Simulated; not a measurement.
**Mo$_{6}$CO: 6 runs along one coordinate**

System: Mo$_{6}$CO (slab, 8 atoms in the cell).
Method: DFT PBE, scalar-relativistic, plane waves, PAW, no spin polarisation.

The 6 runs differ only in the geometry, by a shift of atoms along one path in a fixed cell. The shift s is measured from run 4: O8 moves along the Cartesian direction (0.00, 0.00, 1.00), and C7 with it in fixed proportion. The structure derives from an entry of the Crystallography Open Database.

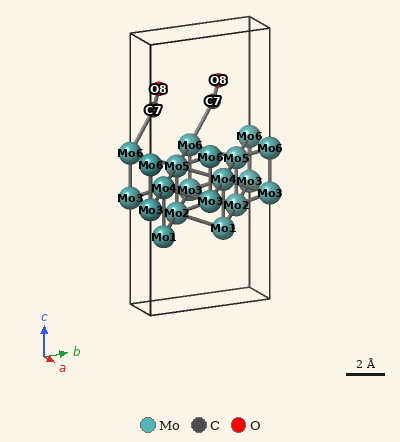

Figure 1. The structure of run 4 (ball-and-stick view of the 1 × 2 repeat of the cell, with the vacuum cut short, seen slightly off an axis; atoms are numbered from 1 in the order of the input).

## Input of run 4
```yaml
crystal:
  lattice:
    - [4.4695355114, 0.0, 0.0]
    - [-2.2347677557, 3.870731296, 0.0]
    - [0.0, 0.0, 22.2594351375]
  atoms:
    - { symbol: Mo, position: [0.6666666667, 0.3333333333, 0.1796990793] }
    - { symbol: Mo, position: [0.3333333333, 0.6666666667, 0.220685749] }
    - { symbol: Mo, position: [0.0, 0.0, 0.2616724188] }
    - { symbol: Mo, position: [0.6666666667, 0.3333333333, 0.2990140341] }
    - { symbol: Mo, position: [0.3333333333, 0.6666666667, 0.3355214634] }
    - { symbol: Mo, position: [0.0, 0.0, 0.3710532224] }
    - { symbol: C, position: [0.1666666667, 0.3333333333, 0.4752786884] }
    - { symbol: O, position: [0.2054487558, 0.4108975116, 0.5256157231] }
basis:
  ecutwfc: 420
kpoints:
  mp_grid: { grid: [6, 6, 1] }
hamiltonian:
  xc: pbe
scf:
  occupations: { method: gaussian, width: 0.1 }
output:
  forces: true
  eigenvalues: true
efield:
  axis: 3
  dipole_correction: true
  ramp_width: 0.04
```

Command:
```bash
dft run input.yaml --threads 2 --pin off --max-ram 6144MiB --backend cpu --events-out ev --progress --plain --runs-dir out
```

Run 3 differs from it as follows:
```diff
-    - { symbol: C, position: [0.1666666667, 0.3333333333, 0.4752786884] }
-    - { symbol: O, position: [0.2054487558, 0.4108975116, 0.5256157231] }
+    - { symbol: C, position: [0.1666666667, 0.3333333333, 0.4635982483] }
+    - { symbol: O, position: [0.2054487558, 0.4108975116, 0.513935283] }
```

## Results, with one run withheld

```tsv
run	shift s of O8 (Å)	free energy per atom, from the lowest run given (meV)	force along the path (eV/Å)
1	−0.7000	0.00	−0.009
2	−0.4800	16.55	−1.033
3	−0.2600	?	?
4	0.0000	89.65	−1.106
5	0.3500	128.06	−0.652
6	0.8500	153.65	−0.226
```

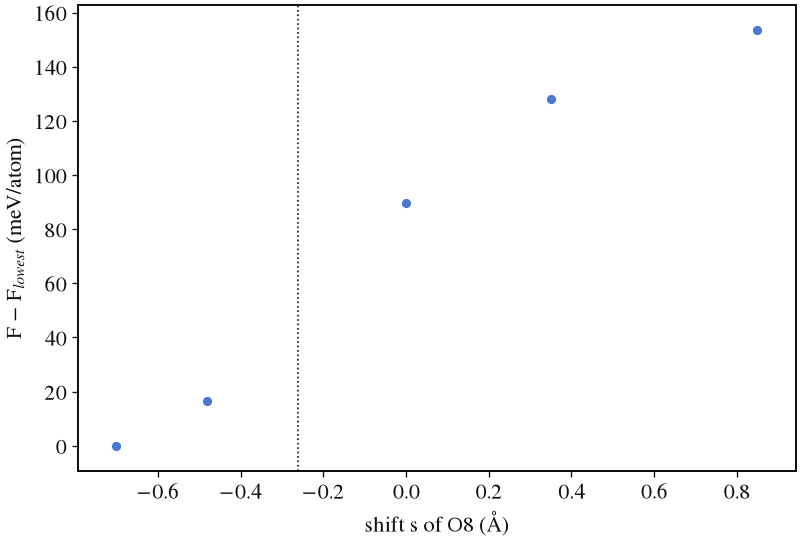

Figure 2. Free energy per atom of the runs given; the dotted line marks run 3.

Estimate the energy of run 3 from the others.

A cubic polynomial in the coordinate, fitted to the 5 runs given, misses them by at most 3.88 meV per atom. With x = s − 0.0040, it reads F = 86.346 + 142.71 x − 20.337 x² − 64.931 x³ (meV per atom). At run 3 it gives 48.45 meV per atom, and the run itself gives 49.81. The slope of the fit gives a force −dF/ds of −1.119 eV/Å along the path (summed over the atoms that move), and the printed forces give −1.293 eV/Å. The fit has no minimum inside this range. So low a polynomial doesn't follow these energies more closely.

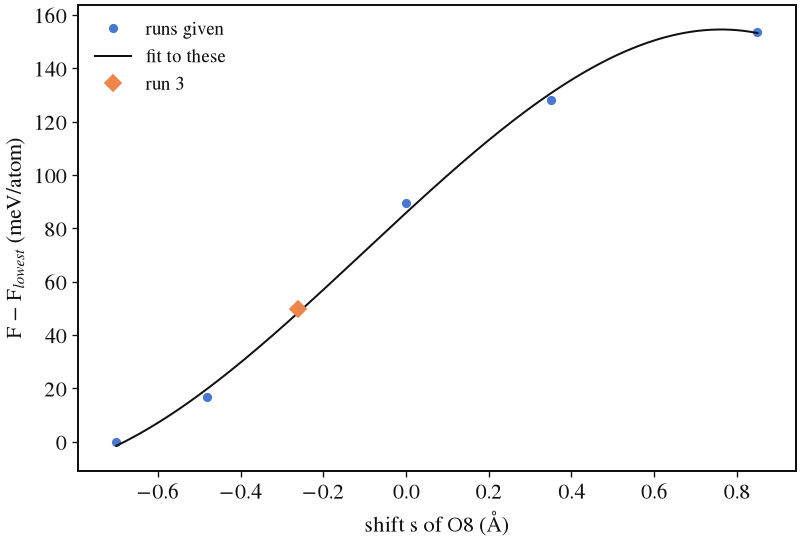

Figure 3. The fit and the withheld run.

## Output, shortened to warnings, some set-up lines, iterations and results (run 3)
```
Basis set: ecut = 420 eV, 7521 PW (Γ), exchange–correlation on 60×60×300 points (8 copies of the dense FFT grid, shifted against one another)
Symmetry: 2 space group operations
k-points: 13 of 36 (time reversal used)
Initial density: superposition of atomic densities (neutral atoms: chi_scale 0, normalization atom), corrected by the library's trained network
[...]
SCF iter   1: F=—  HF=-30546.783089 eV  |F-HF|=—  |Δ(HF+E_count)|=         —  Δρ=9.78e-3  dr2=1.28e0  ethr=1.77e-3  p=-0.183 e·Å  D=-8.59e-2 V/Å  ΔV_dip=1.91 eV  …
SCF iter   2: F=—  HF=-30546.728039 eV  |F-HF|=—  |Δ(HF+E_count)|=   5.51e-2  Δρ=5.92e-3  dr2=3.14e-1  ethr=1.36e-3  p=-0.130 e·Å  D=-6.10e-2 V/Å  ΔV_dip=1.36 eV  …
SCF iter   3: F=—  HF=-30546.708222 eV  |F-HF|=—  |Δ(HF+E_count)|=   1.98e-2  Δρ=1.46e-3  dr2=2.75e-2  ethr=3.34e-4  p=-0.134 e·Å  D=-6.32e-2 V/Å  ΔV_dip=1.41 eV  …
SCF iter   4: F=—  HF=-30546.707014 eV  |F-HF|=—  |Δ(HF+E_count)|=   1.21e-3  Δρ=5.22e-4  dr2=2.71e-3  ethr=2.93e-5  p=-0.130 e·Å  D=-6.09e-2 V/Å  ΔV_dip=1.36 eV  …
SCF iter   5: F=—  HF=-30546.706947 eV  |F-HF|=—  |Δ(HF+E_count)|=   6.66e-5  Δρ=1.55e-4  dr2=2.62e-4  ethr=2.88e-6  p=-0.128 e·Å  D=-6.02e-2 V/Å  ΔV_dip=1.34 eV  …
SCF iter   6: F=—  HF=-30546.706975 eV  |F-HF|=—  |Δ(HF+E_count)|=   2.81e-5  Δρ=5.79e-5  dr2=3.89e-5  ethr=2.79e-7  p=-0.128 e·Å  D=-6.00e-2 V/Å  ΔV_dip=1.34 eV  …
SCF iter   7: F=—  HF=-30546.707329 eV  |F-HF|=—  |Δ(HF+E_count)|=   3.54e-4  Δρ=1.92e-5  dr2=2.96e-6  ethr=4.14e-8  p=-0.128 e·Å  D=-6.00e-2 V/Å  ΔV_dip=1.34 eV  …
SCF iter   8: F=—  HF=-30546.707331 eV  |F-HF|=—  |Δ(HF+E_count)|=   2.08e-6  Δρ=7.57e-6  dr2=6.62e-7  ethr=3.15e-9  p=-0.128 e·Å  D=-6.00e-2 V/Å  ΔV_dip=1.34 eV  …
SCF iter   9: F=-30546.707332 eV  HF=-30546.707332 eV  |F-HF|=1.05e-7  |Δ(HF+E_count)|=   5.96e-7  Δρ=2.16e-6  dr2=3.13e-8  ethr=1.06e-10  p=-0.128 e·Å  D=-6.00e-2 V/Å  …
SCF 1 converged in 9 iterations: F = -30546.707332 eV  dr2 = 3.13e-8
SCF converged after 9 iterations
Free energy (F): -30546.707332 eV
Harris-Foulkes:  -30546.707332 eV  (|F-HF|=1.05e-7)
Internal energy: -30546.664300 eV  (E = F + TS)
E sigma→0 (E₀):  -30546.685816 eV
Entropy (-TS):   -0.043032 eV (-5.379 meV/atom)
Fermi energy:    2.559677 eV
Dipole field:    D = -0.060008 V/Å  (p = -0.127708 e·Å, saw-weighted, corrected)
Work function:   Φ+ = 4.7952 eV   Φ− = 3.4595 eV
Levels:          The Fermi level and band energies are counted from a zero that moves with the ramp; work functions are not
--- Per-component energies (eV) ---
  E_band       = -1944.212358
  E_kinetic    = 2892.410965
  E_local      = -88491.059944  (includes V_loc(G=0)·N_el)
  E_nonlocal   = 941.123358
  E_hartree    = 42569.151257
  E_xc         = -1210.774171
  E_vxc        = -1511.229927  (∫ρ·V_xc dr)
  E_paw        = -19466.117708  (= ΣΔE_a)
  E_vpaw       = -908.029198  (= ΣTr[D̂ρ^β])
  E_aug_tail   = 0.002697  (compensation charges beyond the density's cutoff)
  E_efield     = 0.003832  (sawtooth field / dipole correction)
  E_vefield    = -5.757131  (∫n·V_field dr)
  E_ewald      = 32218.595414
  E_smearing   = -0.043032  (= −TS)
  E_closure    = 0.000000  (closes the sum)
  Σ components = -30546.707332   (vs F -30546.707332, Δ=0.00e0)
--- Forces (eV/Å), atoms counted from 1 ---
  atom   1  Mo     0.00000000    -0.06095725     1.57155985
  atom   2  Mo     0.00000000    -0.03815147    -0.24400978
  atom   3  Mo    -0.00000000     0.10330588    -1.94688494
  atom   4  Mo    -0.00000000     0.12639080    -0.60625396
  atom   5  Mo     0.00000000     0.16985019     0.43649412
  atom   6  Mo     0.00000000     0.39418902     2.08176312
  atom   7  C     -0.00000000    -0.60957901    -0.20953342
  atom   8  O     -0.00000000    -0.08502817    -1.08318113
  max |Σ_I F_I| component: 4.61e-5 eV/Å
```

Cost: 6 timed runs behind this (PBE single point; inputs of 8 atoms) needed 4.1 to 4.5 s of wall time each (median 4.2 s), on 2 threads of AMD EPYC 9R45 (Zen 5). The hosts were shared, and the program was a development build.
